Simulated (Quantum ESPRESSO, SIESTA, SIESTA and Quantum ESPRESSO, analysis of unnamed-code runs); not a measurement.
# SiC (F-43m):O_C, a ladder of methods on one cell (SIESTA and Quantum ESPRESSO)

We place the charge-transition levels of O_C in SiC (F-43m) with atom-centred orbitals, then repeat the energies at other levels of method to see what holds. Model: a cell of 54 host atoms with 1 C taken out and 1 O put in.

Program: SIESTA and Quantum ESPRESSO. Level of theory: SIESTA numerical-orbital DFT, PBEsol, DZP basis, PseudoDojo 0.4.1 potentials converted to PSML; charged supercells in a uniform background, point-charge correction with alignment at far sites. Results are calculated unless marked as measured.

**1. The starting structure**

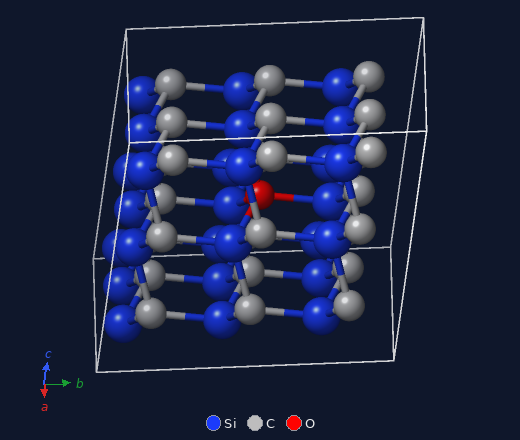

The cell as given, slightly off an axis (silicon blue, carbon light grey, oxygen red).

The cell holds 54 atoms: 27 Si, 26 C and 1 O. Its edges and angles: a = 9.283 Å, b = 9.283 Å, c = 9.283 Å, α = 60.0°, β = 60.0°, γ = 60.0°. It derives from SiC (space group F-43m). Nearest the centre at fractional (0.417, 0.417, 0.417): O28 at 0.00 Å, Si27 at 1.89 Å, Si29 at 1.89 Å, Si33 at 1.89 Å, Si45 at 1.89 Å, C40 at 3.09 Å, C12 at 3.09 Å, C16 at 3.09 Å.

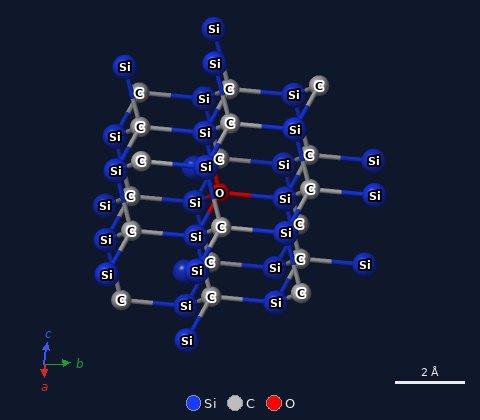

The atoms within 5 Å of the centre.

As a file:

```xyz
54
Lattice="0.0000 6.5644 6.5644 6.5644 0.0000 6.5644 6.5644 6.5644 0.0000" Properties=species:S:1:pos:R:3 pbc="T T T"
Si    0.0000    0.0000    0.0000
C     1.0941    1.0941    1.0941
Si    2.1882    2.1882    0.0000
C     3.2822    3.2822    1.0941
Si    4.3763    4.3763    0.0000
C     5.4703    5.4703    1.0941
Si    2.1882    0.0000    2.1882
C     3.2822    1.0941    3.2822
Si    4.3763    2.1882    2.1882
C     5.4703    3.2822    3.2822
Si    6.5644    4.3763    2.1882
C     7.6585    5.4703    3.2822
Si    4.3763    0.0000    4.3763
C     5.4703    1.0941    5.4703
Si    6.5644    2.1882    4.3763
C     7.6585    3.2822    5.4703
Si    8.7526    4.3763    4.3763
C     9.8466    5.4703    5.4703
Si    0.0000    2.1882    2.1882
C     1.0941    3.2822    3.2822
Si    2.1882    4.3763    2.1882
C     3.2822    5.4703    3.2822
Si    4.3763    6.5644    2.1882
C     5.4703    7.6585    3.2822
Si    2.1882    2.1882    4.3763
C     3.2822    3.2822    5.4703
Si    4.3763    4.3763    4.3763
O     5.4703    5.4703    5.4703
Si    6.5644    6.5644    4.3763
C     7.6585    7.6585    5.4703
Si    4.3763    2.1882    6.5644
C     5.4703    3.2822    7.6585
Si    6.5644    4.3763    6.5644
C     7.6585    5.4703    7.6585
Si    8.7526    6.5644    6.5644
C     9.8466    7.6585    7.6585
Si    0.0000    4.3763    4.3763
C     1.0941    5.4703    5.4703
Si    2.1882    6.5644    4.3763
C     3.2822    7.6585    5.4703
Si    4.3763    8.7526    4.3763
C     5.4703    9.8466    5.4703
Si    2.1882    4.3763    6.5644
C     3.2822    5.4703    7.6585
Si    4.3763    6.5644    6.5644
C     5.4703    7.6585    7.6585
Si    6.5644    8.7526    6.5644
C     7.6585    9.8466    7.6585
Si    4.3763    4.3763    8.7526
C     5.4703    5.4703    9.8466
Si    6.5644    6.5644    8.7526
C     7.6585    7.6585    9.8466
Si    8.7526    8.7526    8.7526
C     9.8466    9.8466    9.8466
```

The host's dielectric constants go in as inputs: 7.10 for the electrons alone, 10.43 with the ions, from a response run on this crystal (DFPT, PBEsol, Quantum ESPRESSO) at that run's own cell.

The cell's shortest repeat is 9.3 Å.

The primitive cell was relaxed at this level beforehand, to 20.95 Å³.

The defect-free supercell was relaxed beforehand, from displaced atoms: they ended at most 0.01 Å from the sites they started about, so the symmetric structure holds.

**2. Band edges**

Levels are counted from the valence top, which comes from the unit cell, dense mesh; the energy of the host comes from the defect-free supercell at the defects' own k-points, so that the host's part of the sampling error cancels.

host.fdf reads:

```
SystemName                      SiC
SystemLabel                     host
NumberOfSpecies                 2
NumberOfAtoms                   2
%block ChemicalSpeciesLabel
  1   14 Si
  2    6 C
%endblock ChemicalSpeciesLabel
LatticeConstant                 1.0 Ang
%block LatticeVectors
     0.000001000     2.188136000     2.188136000
     2.188136000     0.000001000     2.188136000
     2.188136000     2.188136000     0.000001000
%endblock LatticeVectors
AtomicCoordinatesFormat         Fractional
%block AtomicCoordinatesAndAtomicSpecies
     0.000003199     0.000003199     0.000003199  1
     0.249996972     0.249996972     0.249996972  2
%endblock AtomicCoordinatesAndAtomicSpecies
%block kgrid.MonkhorstPack
   12   0   0  0.00
    0  12   0  0.00
    0   0  12  0.00
%endblock kgrid.MonkhorstPack
XC.Functional                   GGA
XC.Authors                      PBEsol
PAO.BasisSize                   DZP
PAO.EnergyShift                 0.005 Ry
Mesh.Cutoff                     300 Ry
OccupationFunction              FD
ElectronicTemperature           0.01 eV
MaxSCFIterations                150
SCF.MustConverge                true
SCF.Mixer.Method                Pulay
SCF.Mixer.Weight                0.2
SCF.Mixer.History               10
SCF.DM.Tolerance                1.0e-4
SCF.H.Tolerance                 1.0e-3 eV
WriteForces                     true
Charge.Mulliken                 end
```

On the command line:

```sh
$ OMP_NUM_THREADS=1 siesta host.fdf > host.out
```

Log:

```text
Version         : 5.4.2

                           ***********************
                           *  WELCOME TO SIESTA  *
                           ***********************

[...]
reinit: Reading from file host.fdf

reinit: -----------------------------------------------------------------------
reinit: System Name: SiC
reinit: -----------------------------------------------------------------------
reinit: System Label: host
reinit: -----------------------------------------------------------------------

initatom: Reading input for the pseudopotentials and atomic orbitals ----------
Species number:   1 Atomic number:   14 Label: Si
Species number:   2 Atomic number:    6 Label: C

[... pseudopotential checks and orbital generation ...]

prinput: Basis input

PAO.BasisType split

%block ChemicalSpeciesLabel
    1   14 Si                      # Species index, atomic number, species label
    2    6 C                       # Species index, atomic number, species label
%endblock ChemicalSpeciesLabel

%block PAO.Basis                 # Define Basis set
# WARNING: This information might be incomplete!
[...]
(Free)E + p*V (eV/cell)     -278.7432
Target enthalpy (eV/cell)     -278.7457
[...]
siesta: Final energy (eV):
siesta:  Band Struct. =    -101.151306
siesta:       Kinetic =     156.951378
siesta:       Hartree =      31.268314
siesta:         Exch. =     -90.540145
siesta:         Corr. =     -11.300426
siesta:   Exch.-corr. =    -101.840571
siesta:  Ion-electron =    -210.155603
siesta:       Ion-ion =    -154.969201
siesta:         Total =    -278.745682
siesta:         Fermi =      -6.333765
[...]
siesta: Stress tensor (static) (eV/Ang**3):
siesta:    -0.000116   -0.000014   -0.000014
siesta:    -0.000014   -0.000116   -0.000014
siesta:    -0.000014   -0.000014   -0.000116
[...]
siesta: Cell volume =         20.953310 Ang**3
[...]
siesta: Pressure (static):
siesta:                Solid            Molecule  Units
siesta:           0.00000127          0.00000094  Ry/Bohr**3
siesta:           0.00011615          0.00008588  eV/Ang**3
siesta:           0.18609308          0.13758814  kBar
[...]
mulliken: Qtot =        8.000

Mulliken Atomic Populations:
Atom #   charge [q] valence [e]  Species
     1    -0.114310    4.114310  Si
     2     0.114310    3.885690  C
 Total     0.000000

Job completed
```

It took 26 s on 1 MPI rank of Arm Neoverse V1, shared host; peak memory 0.2 GiB.

The gap at this level is 1.23 eV.

Test of the sampling: at one point at (¼, ¼, ¼) the host's energy lies 128 meV an atom above its value on the primitive cell's dense mesh, too far, so all defect runs take a 2×2×2 mesh.

[end of part 1 of 3]

[Logs are printed without paths, hosts, clocks, repeated set-up lines and the standing remarks that a program may print on its own settings, such as how far it seeks lower states.]

[Hosts, paths, dates, database ids (printed as entryN), source tags and the programs' standing remarks are cut or masked in the printed files.]

[For some hosts the program warned that the k-mesh of the response run may be too coarse for force constants and the static dielectric constant; such warnings are not shown here.]

[Charge tables in the logs are Mulliken or Hirshfeld populations, whose sizes and signs can differ; where basis functions stand at a vacancy, SIESTA counts their charge against the missing atom's valence.]

[In relaxation paths of CP2K, step 0 can be the structure after the first move, since the trajectory file begins there, and the last row can be the final structure solved once more.]

[This study's Quantum ESPRESSO runs used version 7.5.]
